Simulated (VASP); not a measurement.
# Which native defect does Sb2Pt (Geversite) form most easily?, part 2 of 6

Aim: formation energies of the vacancies and antisites of Sb2Pt (Geversite), in the two limits of its composition. The start is a cell from a database of measured crystal structures.

VASP 6.6.1, plane waves and PAW; the level of theory is named at each step.

Still holding for the runs below: The k-mesh is coarse for a metal.

So far. Step 2 (The host at zero pressure): The run ended after 4 ionic steps, 0.010 eV below its first step, once forces and stress met EDIFFG = -0.03.

## (3) The perfect supercell

Level of this step: PBEsol; plane waves and PAW (Pt, Sb) (VASP).

System of this step: Sb2Pt (Geversite). The cell holds 48 atoms: 16 Pt and 32 Sb. Its edges and angles: a = 11.189 Å, b = 11.189 Å, c = 11.189 Å, α = 109.5°, β = 109.5°, γ = 109.5°. It derives from Sb2Pt (Geversite).

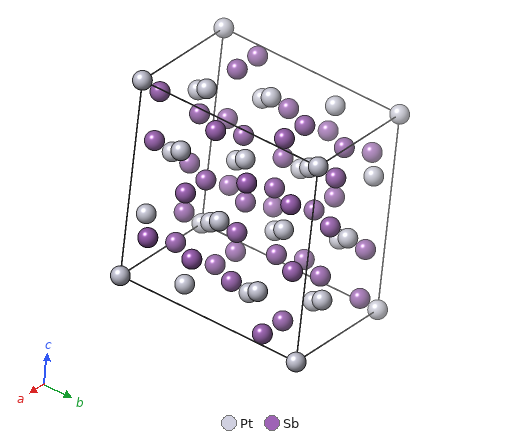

The cell of this step (platinum light grey, antimony purple). Some periodic images of atoms are drawn too.

The same cell, mesh and cutoff without the defect give the energy to subtract and, in a gapped host, the band edges to count from, so that most errors cancel.

The input, INCAR:

```
SYSTEM = Sb2Pt
PREC = Normal
ENCUT = 300
EDIFF = 1E-05
NELM = 120
ISMEAR = 1
SIGMA = 0.2
LREAL = Auto
ALGO = Fast
GGA = PS
NBANDS = 200
LASPH = .TRUE.
LORBIT = 11
LWAVE = .FALSE.
LCHARG = .FALSE.
KPAR = 4
NCORE = 2
```

The input, POSCAR:

```
Sb2Pt
1.0
   -6.4602121530      6.4602121530      6.4602121530
    6.4602121530     -6.4602121530      6.4602121530
    6.4602121530      6.4602121530     -6.4602121530
Pt Sb
16 32
Direct
    0.5000000000      0.2500000000      0.2500000000
    0.0000000000      0.7500000000      0.2500000000
    0.0000000000      0.2500000000      0.7500000000
    0.5000000000      0.7500000000      0.7500000000
    0.2500000000      0.2500000000      0.5000000000
    0.7500000000      0.7500000000      0.5000000000
    0.7500000000      0.2500000000      0.0000000000
    0.2500000000      0.7500000000      0.0000000000
    0.2500000000      0.5000000000      0.2500000000
    0.7500000000      0.0000000000      0.2500000000
    0.7500000000      0.5000000000      0.7500000000
    0.2500000000      0.0000000000      0.7500000000
    0.0000000000      0.0000000000      0.0000000000
    0.5000000000      0.5000000000      0.0000000000
    0.5000000000      0.0000000000      0.5000000000
    0.0000000000      0.5000000000      0.5000000000
    0.5000000000      0.6248077904      0.2500000000
    0.0000000000      0.1248077904      0.2500000000
    0.0000000000      0.6248077904      0.7500000000
    0.5000000000      0.1248077904      0.7500000000
    0.6248077904      0.2500000000      0.5000000000
    0.1248077904      0.7500000000      0.5000000000
    0.1248077904      0.2500000000      0.0000000000
    0.6248077904      0.7500000000      0.0000000000
    0.2500000000      0.5000000000      0.6248077904
    0.7500000000      0.0000000000      0.6248077904
    0.7500000000      0.5000000000      0.1248077904
    0.2500000000      0.0000000000      0.1248077904
    0.6251922096      0.6251922096      0.6251922096
    0.1251922096      0.1251922096      0.6251922096
    0.1251922096      0.6251922096      0.1251922096
    0.6251922096      0.1251922096      0.1251922096
    0.5000000000      0.3751922096      0.7500000000
    0.0000000000      0.8751922096      0.7500000000
    0.0000000000      0.3751922096      0.2500000000
    0.5000000000      0.8751922096      0.2500000000
    0.3751922096      0.7500000000      0.5000000000
    0.8751922096      0.2500000000      0.5000000000
    0.8751922096      0.7500000000      0.0000000000
    0.3751922096      0.2500000000      0.0000000000
    0.7500000000      0.5000000000      0.3751922096
    0.2500000000      0.0000000000      0.3751922096
    0.2500000000      0.5000000000      0.8751922096
    0.7500000000      0.0000000000      0.8751922096
    0.3748077904      0.3748077904      0.3748077904
    0.8748077904      0.8748077904      0.3748077904
    0.8748077904      0.3748077904      0.8748077904
    0.3748077904      0.8748077904      0.8748077904
```

The input, KPOINTS:

```
Automatic mesh
0
Gamma
3 3 3
0 0 0
```

The projector-augmented-wave data sets are Pt and Sb (PBE family, release 64).

Started as:

```
> mpirun -np 8 vasp_std
```

Log:

```text
[banner, memory and clock lines left out]
running    8 mpi-ranks, on    1 nodes
 distrk:  each k-point on    2 cores,    4 groups
 distr:  one band on    2 cores,    1 groups

 POSCAR found type information on POSCAR PtSb
 POSCAR found :  2 types and      48 ions
 [... a notice as in an earlier step ...]

 LDA part: xc-table for (Slater+PW92), standard interpolation
 POSCAR, INCAR and KPOINTS ok, starting setup
 FFT: planning ... GRIDC
 FFT: planning ... GRID_SOFT
 FFT: planning ... GRID
 WAVECAR not read
 entering main loop
       N       E                     dE             d eps       ncg     rms          rms(c)
DAV:   1     0.140217588688E+04    0.14022E+04   -0.89271E+04  1608   0.873E+02
DAV:   2    -0.176933730297E+03   -0.15791E+04   -0.15006E+04  1824   0.206E+02
DAV:   3    -0.288265128202E+03   -0.11133E+03   -0.10813E+03  1888   0.564E+01
DAV:   4    -0.291205298814E+03   -0.29402E+01   -0.29059E+01  1888   0.923E+00
DAV:   5    -0.291310982727E+03   -0.10568E+00   -0.10541E+00  1984   0.165E+00    0.355E+01
RMM:   6    -0.283957305514E+03    0.73537E+01   -0.46183E+01  1600   0.125E+01    0.146E+01
RMM:   7    -0.282102571601E+03    0.18547E+01   -0.50858E+00  1641   0.424E+00    0.850E+00
RMM:   8    -0.281706862149E+03    0.39571E+00   -0.10730E+00  1728   0.186E+00    0.143E+00
RMM:   9    -0.281694087665E+03    0.12774E-01   -0.33054E-01  1818   0.102E+00    0.656E-01
RMM:  10    -0.281700563028E+03   -0.64754E-02   -0.77653E-02  1782   0.567E-01    0.364E-01
RMM:  11    -0.281699355651E+03    0.12074E-02   -0.39733E-02  1803   0.343E-01    0.155E-01
RMM:  12    -0.281699605207E+03   -0.24956E-03   -0.10539E-02  1799   0.192E-01    0.114E-01
RMM:  13    -0.281699595616E+03    0.95917E-05   -0.43361E-03  1951   0.991E-02    0.300E-02
RMM:  14    -0.281699649605E+03   -0.53989E-04   -0.86762E-04  2124   0.448E-02    0.843E-03
RMM:  15    -0.281699656030E+03   -0.64252E-05   -0.79889E-05  1636   0.142E-02
   1 F= -.28169966E+03 E0= -.28170250E+03  d E =0.854174E-02
```

Run time: 38 s. Hardware: 8 MPI ranks of AMD EPYC 9R45, shared host; peak memory 2.5 GiB; 4.9 min of CPU time.

From OUTCAR (step 3):

```text
  LATTYP: Found a body centered cubic cell.
 ALAT       =    12.9204243060

 Found      4 irreducible k-points:

   k-points           NKPTS =      4   k-points in BZ     NKDIM =      4   number of bands    NBANDS=    200

   dimension x,y,z NGX =    48 NGY =   48 NGZ =   48
   dimension x,y,z NGXF=    96 NGYF=   96 NGZF=   96

   ENCUT  =  300.0 eV  22.05 Ry    4.70 a.u.  15.80 15.80 15.80*2*pi/ulx,y,z

   NELECT =     320.0000    total number of electrons

 E-fermi :   9.1333

 k-point     1 :       0.0000    0.0000    0.0000
  band No.  band energies     occupation
    ...
    159       8.5301      2.00017
    160       8.5301      2.00017
    161       9.0581      1.58901
    162       9.0581      1.58900
    163       9.0581      1.58898
    164       9.9420     -0.00000
    165      10.7918     -0.00000
    166      10.7918     -0.00000
    167      10.7918     -0.00000
    168      10.7918     -0.00000
    ...

 k-point     2 :       0.3333    0.0000    0.0000
  band No.  band energies     occupation
    ...
    156       8.4271      2.00001
    157       8.4271      2.00001
    158       8.6490      2.00326
    159       8.7977      2.03905
    160       9.0790      1.44126
    161       9.2414      0.21699
    162       9.4739     -0.03685
    163       9.4815     -0.03359
    164       9.8808     -0.00000
    165       9.9349     -0.00000
    ...

  Total       -6.4020625     -6.4020625     -6.4020625     -0.0000000     -0.0000000     -0.0000000
  in kB       -9.5110870     -9.5110870     -9.5110870     -0.0000000     -0.0000000     -0.0000000
  external PRESSURE =      -9.5110870 kB  Pullay stress =       0.0000000 kB

  energy-cutoff  :      300.00
  volume of cell :     1078.45
      direct lattice vectors                 reciprocal lattice vectors
    -6.460212153  6.460212153  6.460212153     0.000000000  0.077396839  0.077396839
     6.460212153 -6.460212153  6.460212153     0.077396839  0.000000000  0.077396839
     6.460212153  6.460212153 -6.460212153     0.077396839  0.077396839  0.000000000

 POSITION                                       TOTAL-FORCE (eV/Angst)
 -----------------------------------------------------------------------------------
      0.00000      3.23011      3.23011        -0.000000      0.000000     -0.000000
      6.46021     -3.23011      3.23011        -0.000000      0.000000     -0.000000
      6.46021      3.23011     -3.23011        -0.000000      0.000000     -0.000000
      6.46021      3.23011      3.23011        -0.000000      0.000000     -0.000000
      3.23011      3.23011      0.00000        -0.000000      0.000000     -0.000000
      3.23011      3.23011      6.46021        -0.000000      0.000000     -0.000000
     -3.23011      3.23011      6.46021        -0.000000      0.000000     -0.000000
      3.23011     -3.23011      6.46021        -0.000000      0.000000     -0.000000
      3.23011      0.00000      3.23011        -0.000000      0.000000     -0.000000
     -3.23011      6.46021      3.23011        -0.000000      0.000000     -0.000000
      3.23011      6.46021      3.23011        -0.000000      0.000000     -0.000000
      3.23011      6.46021     -3.23011        -0.000000      0.000000     -0.000000
      0.00000      0.00000      0.00000        -0.000000      0.000000     -0.000000
      0.00000      0.00000      6.46021        -0.000000      0.000000     -0.000000
      0.00000      6.46021      0.00000        -0.000000      0.000000     -0.000000
      6.46021      0.00000      0.00000        -0.000000      0.000000     -0.000000
      2.42134      0.80877      5.65144        -0.036950      0.036950     -0.036950
      2.42134      0.80877     -0.80877        -0.036950      0.036950     -0.036950
      8.88155      0.80877     -0.80877        -0.036950      0.036950     -0.036950
      2.42134      7.26898     -0.80877        -0.036950      0.036950     -0.036950
      0.80877      5.65144      2.42134         0.036950     -0.036950     -0.036950
      7.26898     -0.80877      2.42134         0.036950     -0.036950     -0.036950
      0.80877     -0.80877      2.42134         0.036950     -0.036950     -0.036950
      0.80877     -0.80877      8.88155         0.036950     -0.036950     -0.036950
      5.65144      2.42134      0.80877        -0.036950     -0.036950      0.036950
     -0.80877      8.88155      0.80877        -0.036950     -0.036950      0.036950
     -0.80877      2.42134      7.26898        -0.036950     -0.036950      0.036950
     -0.80877      2.42134      0.80877        -0.036950     -0.036950      0.036950
      4.03887      4.03887      4.03887         0.036950      0.036950      0.036950
      4.03887      4.03887     -2.42134         0.036950      0.036950      0.036950
      4.03887     -2.42134      4.03887         0.036950      0.036950      0.036950
     -2.42134      4.03887      4.03887         0.036950      0.036950      0.036950
      4.03887      5.65144      0.80877         0.036950     -0.036950      0.036950
     10.49909     -0.80877      0.80877         0.036950     -0.036950      0.036950
      4.03887     -0.80877      0.80877         0.036950     -0.036950      0.036950
      4.03887     -0.80877      7.26898         0.036950     -0.036950      0.036950
      5.65144      0.80877      4.03887        -0.036950      0.036950      0.036950
     -0.80877      7.26898      4.03887        -0.036950      0.036950      0.036950
[...]
-----------------------------------------------------------------------------------
    total drift:                               -0.000000     -0.000000      0.000000

  FREE ENERGIE OF THE ION-ELECTRON SYSTEM (eV)
  ---------------------------------------------------
  free  energy   TOTEN  =      -281.6996560303 eV

  energy  without entropy=     -281.7081977684  energy(sigma->0) =     -281.70250328

 total charge
# of ion       s       p       d       tot
------------------------------------------
    1        0.689   0.689   8.069   9.447
    2        0.689   0.689   8.069   9.447
    3        0.689   0.689   8.069   9.447
    4        0.689   0.689   8.069   9.447
    5        0.689   0.689   8.069   9.447
    6        0.689   0.689   8.069   9.447
    7        0.689   0.689   8.069   9.447
    8        0.689   0.689   8.069   9.447
    9        0.689   0.689   8.069   9.447
   10        0.689   0.689   8.069   9.447
   11        0.689   0.689   8.069   9.447
   12        0.689   0.689   8.069   9.447
   13        0.689   0.689   8.069   9.447
   14        0.689   0.689   8.069   9.447
   15        0.689   0.689   8.069   9.447
   16        0.689   0.689   8.069   9.447
   17        1.148   1.214   0.062   2.425
   18        1.148   1.214   0.062   2.425
   19        1.148   1.214   0.062   2.425
   20        1.148   1.214   0.062   2.425
   21        1.148   1.214   0.062   2.425
   22        1.148   1.214   0.062   2.425
   23        1.148   1.214   0.062   2.425
   24        1.148   1.214   0.062   2.425
   25        1.148   1.214   0.062   2.425
   26        1.148   1.214   0.062   2.425
   27        1.148   1.214   0.062   2.425
   28        1.148   1.214   0.062   2.425
   29        1.148   1.214   0.062   2.425
   30        1.148   1.214   0.062   2.425
   31        1.148   1.214   0.062   2.425
   32        1.148   1.214   0.062   2.425
   33        1.148   1.214   0.062   2.425
   34        1.148   1.214   0.062   2.425
   35        1.148   1.214   0.062   2.425
   36        1.148   1.214   0.062   2.425
   37        1.148   1.214   0.062   2.425
[...]
--------------------------------------------------
tot         47.757  49.884 131.099 228.740

[... 2 parts as in an earlier step ...]

[... 5 further parts left out ...]
```

Numbers from this step:

```yaml
electronic_cycles: 15
electrons: 320
free_energy_toten: -281.6997 eV
energy_at_zero_smearing: -281.7025 eV
fermi_energy: 9.133 eV
```

The host is treated as a metal, as its relaxation found a gap under 0.3 eV or none, and only the neutral defect is run.

[end of part 2 of 6]

[Lines on the potential files, build, host, timing and source positions are cut from VASP's logs without a mark.]

[Logs are printed without paths, hosts, clocks, repeated set-up lines and the standing remarks that a program may print on its own settings, such as how far it seeks lower states.]

[Hosts, paths, dates, database ids (printed as entryN), source tags and the programs' standing remarks are cut or masked in the printed files.]

[Runs that stopped without an error message from VASP are left out.]

[In band tables of VASP the shares of atoms and orbitals are scaled to a sum of 1 inside the atoms' spheres.]
